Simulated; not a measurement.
# BClH₇NSi₂: one molecule under many settings, part 2 of 2

Gaussian basis; the settings change from run to run.

## 9. revPBE/6-31G

Set apart from the defaults: density fitting with cc-pVTZ-jkfit, finite nuclei.

File in.yaml:

```yaml
crystal:
  periodic: [false, false, false]
  atoms:
    - {symbol: B, position_ang: [0.842441, 1.452626, -0.097470]}
    - {symbol: N, position_ang: [0.186135, 0.203056, -0.045693]}
    - {symbol: Si, position_ang: [0.127976, -0.626015, 1.507742]}
    - {symbol: Si, position_ang: [-0.583273, -0.463508, -1.449902]}
    - {symbol: Cl, position_ang: [-2.622661, -0.462628, -1.196015]}
    - {symbol: H, position_ang: [0.880611, 2.073836, -1.120587]}
    - {symbol: H, position_ang: [1.362609, 1.879218, 0.897264]}
    - {symbol: H, position_ang: [-0.504359, -1.950915, 1.284475]}
    - {symbol: H, position_ang: [-0.677486, 0.153651, 2.477037]}
    - {symbol: H, position_ang: [1.504584, -0.803764, 2.027422]}
    - {symbol: H, position_ang: [-0.184623, -1.877323, -1.625436]}
    - {symbol: H, position_ang: [-0.254955, 0.366467, -2.624937]}
basis:
  gaussian: {orbitals: 6-31G, fitting: {mean_field: cc-pVTZ-jkfit}, nuclear_model: gaussian}
hamiltonian: {xc: {name: revPBE}}
output: {forces: true}
```

Launch:

```sh
$ dft run in.yaml --threads 4 --pin off --events-out ev --progress --plain --max-ram 10444MiB
```

Log:

```text
Functional definition: revPBE
  name "revPBE"
  cite "Zhang & Yang, Phys. Rev. Lett. 80, 890 (1998) doi:10.1103/PhysRevLett.80.890"
  cite "Perdew, Burke & Ernzerhof, Phys. Rev. Lett. 77, 3865 (1996) doi:10.1103/PhysRevLett.77.3865"
  parameter kappa = 1.245
  parameter beta = 0.06672455060314922
  exchange = pbe_x(kappa = kappa, mu = beta*pi^2/3)
  correlation = pbe_c(beta = beta)
731 factors; integrals over basis functions are off by at most 3.2e-3 eV
mean field evaluation 1: about -30542.4102 eV, gradient 5.8e1 eV
mean field evaluation 2: about -30514.9213 eV, gradient 1.1e2 eV
mean field evaluation 4: about -30549.5015 eV, gradient 6.9e0 eV
mean field evaluation 8: about -30549.6619 eV, gradient 6.1e-2 eV
mean field -30549.66188993 eV, -1122.6793671505 hartree, gradient 2.1e-5 eV, S^2 0.000000; 0 other end points of the search recorded, 0 dependent functions left out
the calculation of the forces begins
reference -30549.66194086 eV, -1122.6793690219 hartree; 32, 32 occupied and 39, 39 virtual orbitals, 731 factors
Total energy: -30549.66194086 eV, -1122.6793690219 hartree
Atom 0 at     0.842441     1.452626    -0.097470 Å, force     0.362554     0.689874    -0.064041 eV/Å
Atom 1 at     0.186135     0.203056    -0.045693 Å, force     0.536860     0.852923    -0.044189 eV/Å
Atom 2 at     0.127976    -0.626015     1.507742 Å, force    -0.039817    -0.727203     1.305804 eV/Å
Atom 3 at    -0.583273    -0.463508    -1.449902 Å, force     1.486977    -0.509582    -1.485592 eV/Å
Atom 4 at    -2.622661    -0.462628    -1.196015 Å, force    -2.757411    -0.019328     0.259296 eV/Å
Atom 5 at     0.880611     2.073836    -1.120587 Å, force     0.032217     0.149571    -0.163358 eV/Å
Atom 6 at     1.362609     1.879218     0.897264 Å, force     0.111539     0.122212     0.127157 eV/Å
Atom 7 at    -0.504359    -1.950915     1.284475 Å, force    -0.201873    -0.468425    -0.017836 eV/Å
Atom 8 at    -0.677486     0.153651     2.477037 Å, force    -0.281404     0.245772     0.368999 eV/Å
Atom 9 at     1.504584    -0.803764     2.027422 Å, force     0.473145    -0.083225     0.205351 eV/Å
Atom 10 at    -0.184623    -1.877323    -1.625436 Å, force     0.147534    -0.535415    -0.076647 eV/Å
Atom 11 at    -0.254955     0.366467    -2.624937 Å, force     0.129677     0.282825    -0.414943 eV/Å
Dipole moment:     0.340746    -0.188122     0.050165 e Å
```

It took 0.65 s on 4 threads of Intel Xeon at 2.80GHz, shared host.

Largest force 2.770 eV/Å, dipole 1.88 D.

## 10. PBE-QIDH/cc-pVDZ

This run has coordinates scaled by 0.96, density fitting with def2-universal-jkfit.

File in.yaml:

```yaml
crystal:
  periodic: [false, false, false]
  atoms:
    - {symbol: B, position_ang: [0.808744, 1.394521, -0.093572]}
    - {symbol: N, position_ang: [0.178690, 0.194934, -0.043865]}
    - {symbol: Si, position_ang: [0.122857, -0.600974, 1.447432]}
    - {symbol: Si, position_ang: [-0.559942, -0.444967, -1.391906]}
    - {symbol: Cl, position_ang: [-2.517755, -0.444123, -1.148174]}
    - {symbol: H, position_ang: [0.845387, 1.990883, -1.075764]}
    - {symbol: H, position_ang: [1.308105, 1.804049, 0.861373]}
    - {symbol: H, position_ang: [-0.484185, -1.872878, 1.233096]}
    - {symbol: H, position_ang: [-0.650386, 0.147505, 2.377956]}
    - {symbol: H, position_ang: [1.444400, -0.771613, 1.946326]}
    - {symbol: H, position_ang: [-0.177238, -1.802230, -1.560419]}
    - {symbol: H, position_ang: [-0.244756, 0.351808, -2.519939]}
basis:
  gaussian: {orbitals: cc-pVDZ, fitting: {mean_field: def2-universal-jkfit}}
hamiltonian: {xc: {name: PBE-QIDH}}
```

Same command.

Log:

```text
Functional definition: PBE-QIDH
  name "PBE-QIDH"
  cite "Brémond, Sancho-García, Pérez-Jiménez & Adamo, J. Chem. Phys. 141, 031101 (2014) doi:10.1063/1.4890314"
  cite "Perdew, Burke & Ernzerhof, Phys. Rev. Lett. 77, 3865 (1996) doi:10.1103/PhysRevLett.77.3865"
  parameter a = 3^(-1/3)
  parameter c = 1/3
  exchange = (1 - a)*pbe_x + a*exact_x
  correlation = (1 - c)*pbe_c + c*(mp2_os + mp2_ss)
662 factors; integrals over basis functions are off by at most 2.9e-1 eV
mean field evaluation 1: about -30529.3354 eV, gradient 3.5e1 eV
mean field evaluation 2: about -30529.3360 eV, gradient 3.5e1 eV
mean field evaluation 4: about -30532.0362 eV, gradient 3.2e0 eV
mean field evaluation 8: about -30532.0648 eV, gradient 2.5e-2 eV
mean field evaluation 16: about -30532.0648 eV, gradient 3.7e-6 eV
mean field -30532.06480801 eV, -1122.0326863176 hartree, gradient 3.7e-6 eV, S^2 0.000000; 0 other end points of the search recorded, 0 dependent functions left out
17 core orbitals not correlated: weight in the atoms' cores, before any rotation towards them, 1.000 or more for the frozen orbitals, at most 0.000 for the correlated occupied ones
reference -30532.06482097 eV, -1122.0326867938 hartree; 15, 15 occupied and 85, 85 virtual orbitals, 662 factors
second order -18.02338779 eV of doubles, -0.00000000 eV of singles
Total energy: -30538.07261690 eV, -1122.2534692220 hartree
```

Run time: 1.4 s. Hardware: 4 threads of Intel Xeon at 2.80GHz, shared host.

## 11. All runs side by side

```csv
level,charge,multiplicity,geometry,functions,energy (eV),time
SPW92/6-31G*,1,2,relaxed,101,-30424.327,4.1 s
B3LYP/cc-pVDZ,0,1,shaken,117,-30547.456,1.3 s
B97/x2c-TZVPPall,1,2,relaxed,286,-30621.029,59 s
RPA/aug-cc-pVTZ,0,1,relaxed,403,-30524.296,14 s
B2GP-PLYP/aug-cc-pVTZ,0,1,relaxed,403,-30547.696,21 s
wB97M-V/def2-TZVPD,-1,2,shaken,269,-30558.844,2 min
BLYP/cc-pVTZ-DK,0,1,relaxed,260,-30635.424,2.5 s
revPBE/6-31G,0,1,relaxed,71,-30549.662,0.65 s
PBE-QIDH/cc-pVDZ,0,1,scaled,117,-30538.073,1.4 s
```

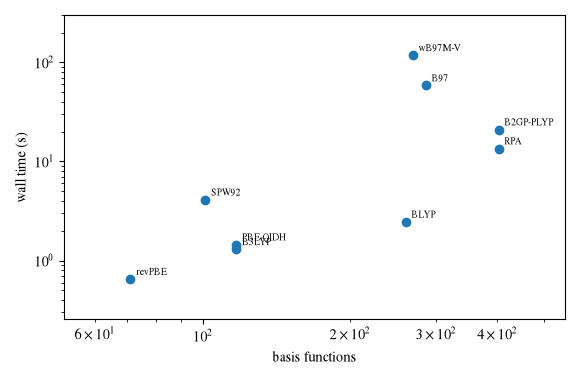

Wall time against the number of basis functions (shared host).

## 12. Summary of results

The summary covers parts 1 to 2.

| quantity | value |
| --- | --- |
| runs | 9 |
| quickest | revPBE/6-31G, 0.65 s |
| slowest | wB97M-V/def2-TZVPD, 2 min |
| spread of total energies, same state and geometry | 111.1 eV |
| dipole, same state and geometry | 1.18 to 1.88 D |

What this shows: wB97M-V/def2-TZVPD took 182 times as long as revPBE/6-31G. The jobs differ in tasks and options as well as level. Total energies at one charge and spin differ by 111 eV between levels, so only differences within one level mean anything. Some of these runs are scalar-relativistic and others not, which shifts the totals of all-electron atoms past neon by eV; core potentials, where a basis has them, take the core out of the total altogether. At the PBE0-D4/def2-TZVP geometry and in the same state, runs without warnings or point charges leave forces up to 2.77 eV/Å (revPBE/6-31G), against 34.9 eV/Å where the atoms were moved.
